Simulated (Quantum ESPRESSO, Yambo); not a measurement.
# Mg2Si (Fm-3m): a self-consistent loop beyond G0W0, cycle by cycle, part 2 of 2

How far does self-consistency move the gap of Mg2Si (Fm-3m)?

Quantum ESPRESSO 7.5 and Yambo 5.3.0; PBE and many-body steps on it, plane waves. Known limits of the many-body steps: not at the basis limit; coarse k mesh.

So far. Step 5 (evGW0, cycle 1): Against G0W0 in Yambo (4×4×4 mesh, 106 bands, screening to 122.5 eV, Godby-Needs plasmon pole), the gap moves by +0.030 eV. Step 6 (evGW0, cycle 2): Against the cycle before, the gap moves by +0.009 eV.

### Step 7. evGW, cycle 1

This step: evGW on PBE, plane waves, norm-conserving pseudopotentials.

Contents of gw5.in:

```
HF_and_locXC
gw0
dyson
ppa
em1d
rim_cut
RandQpts= 1000000
RandGvec= 1 RL
EXXRLvcs= 76 Ry
VXCRLvcs= 304 Ry
Chimod= "HARTREE"
% BndsRnXp
 1 | 106 |
%
NGsBlkXp= 9 Ry
% LongDrXp
 1 | 1 | 1 |
%
% GbndRnge
 1 | 106 |
%
DysSolver= "n"
ExtendOut
PPAPntXp= 27.21138 eV
% QPkrange
 1 | 8 | 9 | 17 |
%
GfnQPdb= "E < ./gw2/ndb.QP"
XfnQPdb= "E < ./gw2/ndb.QP"
```

Started as:

```bash
> OMP_NUM_THREADS=1 mpirun -n 8 yambo -F gw5.in -J gw5 -C gw5 > gw5.log
```

The log of the run:

```text
 Yambo, version 5.3.0

 [02] CORE Variables Setup
 =========================

  [... cell, symmetries and grids as in the set-up ...]

  [02.05] Energies & Occupations
  ==============================

  [X] === General ===
  [X] Electronic Temperature                        :  0.000000  0.000000 [eV K]
  [X] Bosonic    Temperature                        :  0.000000  0.000000 [eV K]
  [X] Finite Temperature mode                       : no
  [X] El. density                                   :  0.37493E+24 [cm-3]
[...]
Sx RL components                                 :   4957

   QP @ state[ 1 ] K range                          :   1   8
   QP @ state[ 1 ] b range                          :   9  17
   GF energies kind                                 : Perdew, Burke & Ernzerhof(X)+Perdew, Burke & Ernzerhof(C)+ E < ./gw2/ndb.QP + @E Fit
   GF WF`s kind                                     : Perdew, Burke & Ernzerhof(X)+Perdew, Burke & Ernzerhof(C)
   Xs energies kind                                 : Perdew, Burke & Ernzerhof(X)+Perdew, Burke & Ernzerhof(C)
   Xs WF`s kind                                     : Perdew, Burke & Ernzerhof(X)+Perdew, Burke & Ernzerhof(C)

 [15] Game Over & Game summary
```

This step gave:

```
quasiparticle gap on the mesh                         : 0.6847 eV
gap of the density functional on the mesh             : 0.2027 eV
k of the valence top                                  : 0, 0, 0
k of the conduction bottom                            : 0, -0.5, -0.5
least direct quasiparticle gap on the computed points : 2.470 eV
```

Against G0W0 in Yambo (4×4×4 mesh, 106 bands, screening to 122.5 eV, Godby-Needs plasmon pole), the gap moves by +0.077 eV.

The program's own table gives 0.766 eV, which is too large where the input levels are shifted: this version takes Σc at the unshifted level E₀, yet steps from the shifted one. The value above is the Newton step from E₀, E₀ + Z(Σc + Σx − Vxc), rebuilt from the printed columns.

### Step 8. evGW, cycle 2

gw6.in, as its differences from gw5.in of step 7:

```diff
@@ -27,3 +27,3 @@
 %
-GfnQPdb= "E < ./gw2/ndb.QP"
-XfnQPdb= "E < ./gw2/ndb.QP"
+GfnQPdb= "E < ./gw5_fix/ndb.QP"
+XfnQPdb= "E < ./gw5_fix/ndb.QP"
```

Started as:

```bash
> OMP_NUM_THREADS=1 mpirun -n 8 yambo -F gw6.in -J gw6 -C gw6 > gw6.log
```

The log of the run:

```text
 Yambo, version 5.3.0

 [02] CORE Variables Setup
 =========================

  [... cell, symmetries and grids as in the set-up ...]

  [02.05] Energies & Occupations
  ==============================

  [X] === General ===
  [X] Electronic Temperature                        :  0.000000  0.000000 [eV K]
  [X] Bosonic    Temperature                        :  0.000000  0.000000 [eV K]
  [X] Finite Temperature mode                       : no
  [X] El. density                                   :  0.37493E+24 [cm-3]
[...]
Sx RL components                                 :   4957

   QP @ state[ 1 ] K range                          :   1   8
   QP @ state[ 1 ] b range                          :   9  17
   GF energies kind                                 : Perdew, Burke & Ernzerhof(X)+Perdew, Burke & Ernzerhof(C)+ E < ./gw2/ndb.QP + @E Fit+ E < ./gw5_fix/
   GF WF`s kind                                     : Perdew, Burke & Ernzerhof(X)+Perdew, Burke & Ernzerhof(C)
   Xs energies kind                                 : Perdew, Burke & Ernzerhof(X)+Perdew, Burke & Ernzerhof(C)
   Xs WF`s kind                                     : Perdew, Burke & Ernzerhof(X)+Perdew, Burke & Ernzerhof(C)

 [15] Game Over & Game summary
```

This step gave:

```yaml
quasiparticle_gap_on_the_mesh: 0.7095 eV
gap_of_the_density_functional_on_the_mesh: 0.2027 eV
k_of_the_valence_top: 0, 0, 0
k_of_the_conduction_bottom: 0, -0.5, -0.5
least_direct_quasiparticle_gap_on_the_computed_points: 2.497 eV
```

Against the cycle before, the gap moves by +0.025 eV.

The program's own table gives 0.805 eV, which is too large where the input levels are shifted: this version takes Σc at the unshifted level E₀, yet steps from the shifted one. The value above is the Newton step from E₀, E₀ + Z(Σc + Σx − Vxc), rebuilt from the printed columns.

### Step 9. evGW, cycle 3

gw7.in, as its differences from gw6.in of step 8:

```diff
@@ -27,3 +27,3 @@
 %
-GfnQPdb= "E < ./gw5_fix/ndb.QP"
-XfnQPdb= "E < ./gw5_fix/ndb.QP"
+GfnQPdb= "E < ./gw6_fix/ndb.QP"
+XfnQPdb= "E < ./gw6_fix/ndb.QP"
```

Started as:

```bash
> OMP_NUM_THREADS=1 mpirun -n 8 yambo -F gw7.in -J gw7 -C gw7 > gw7.log
```

The log of the run:

```text
 Yambo, version 5.3.0

 [02] CORE Variables Setup
 =========================

  [... cell, symmetries and grids as in the set-up ...]

  [02.05] Energies & Occupations
  ==============================

  [X] === General ===
  [X] Electronic Temperature                        :  0.000000  0.000000 [eV K]
  [X] Bosonic    Temperature                        :  0.000000  0.000000 [eV K]
  [X] Finite Temperature mode                       : no
  [X] El. density                                   :  0.37493E+24 [cm-3]
[...]
Sx RL components                                 :   4957

   QP @ state[ 1 ] K range                          :   1   8
   QP @ state[ 1 ] b range                          :   9  17
   GF energies kind                                 : Perdew, Burke & Ernzerhof(X)+Perdew, Burke & Ernzerhof(C)+ E < ./gw2/ndb.QP + @E Fit+ E < ./gw5_fix/
   GF WF`s kind                                     : Perdew, Burke & Ernzerhof(X)+Perdew, Burke & Ernzerhof(C)
   Xs energies kind                                 : Perdew, Burke & Ernzerhof(X)+Perdew, Burke & Ernzerhof(C)
   Xs WF`s kind                                     : Perdew, Burke & Ernzerhof(X)+Perdew, Burke & Ernzerhof(C)

 [15] Game Over & Game summary
```

This step gave:

```
quasiparticle gap on the mesh                         : 0.7151 eV
gap of the density functional on the mesh             : 0.2027 eV
k of the valence top                                  : 0, 0, 0
k of the conduction bottom                            : 0, -0.5, -0.5
least direct quasiparticle gap on the computed points : 2.503 eV
```

Against the cycle before, the gap moves by +0.006 eV.

The program's own table gives 0.815 eV, which is too large where the input levels are shifted: this version takes Σc at the unshifted level E₀, yet steps from the shifted one. The value above is the Newton step from E₀, E₀ + Z(Σc + Σx − Vxc), rebuilt from the printed columns.

### Step 10. The runs together

| run | mesh | bands | screening cutoff (eV) | DFT gap (eV) | gap on the mesh (eV) | direct (eV) |
| --- | --- | --- | --- | --- | --- | --- |
| G0W0 | 4×4×4 | 106 | 122.5 | 0.203 | 0.608 | 2.354 |
| evGW0, cycle 1 | 4×4×4 | 106 | 122.5 | 0.203 | 0.638 | 2.411 |
| evGW0, cycle 2 | 4×4×4 | 106 | 122.5 | 0.203 | 0.647 | 2.417 |
| evGW, cycle 1 | 4×4×4 | 106 | 122.5 | 0.203 | 0.685 | 2.470 |
| evGW, cycle 2 | 4×4×4 | 106 | 122.5 | 0.203 | 0.709 | 2.497 |
| evGW, cycle 3 | 4×4×4 | 106 | 122.5 | 0.203 | 0.715 | 2.503 |

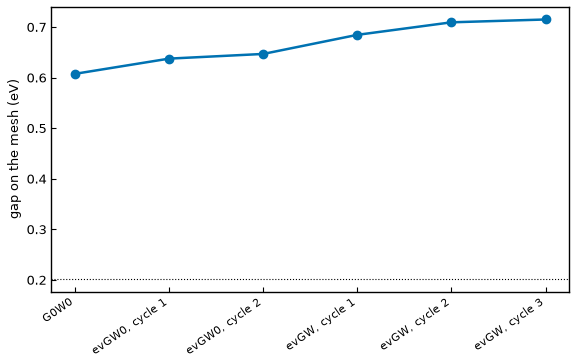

The gap through the cycles; the dotted line is the starting gap.

### Step 11. Summary of results

| Quantity | Value |
| --- | --- |
| G0W0 | 0.608 eV |
| evGW0, cycle 1 | 0.638 eV |
| evGW0, cycle 2 | 0.647 eV |
| evGW, cycle 1 | 0.685 eV |
| evGW, cycle 2 | 0.709 eV |
| evGW, cycle 3 | 0.715 eV |
| known limits | not at the basis limit; coarse k mesh |

In words: evGW0 ends at 0.65 eV, +0.04 eV from G0W0, after 2 cycles; the last moved the gap by 0.009 eV. evGW ends at 0.72 eV, +0.11 eV from G0W0, after 3 cycles; the last moved the gap by 0.006 eV. Bands and cutoff are finite, so the gap is not at the basis limit. The miss can reach some tenths of an eV and take either sign; the mesh is an error of its own. The 4×4×4 mesh is coarse for this cell, which bears on the long-range parts of exchange and screening.

[Paths, hosts, dates, memory and timing lines, banners, echoed tables and standing remarks are left out of the program output.]

[Logs are printed without paths, hosts, clocks, repeated set-up lines and the standing remarks that a program may print on its own settings, such as how far it seeks lower states.]

[Runs of the session that timed out or met a known fault of the program may be left out.]

[Hosts, paths, dates, database ids (printed as entryN), source tags and the programs' standing remarks are cut or masked in the printed files.]
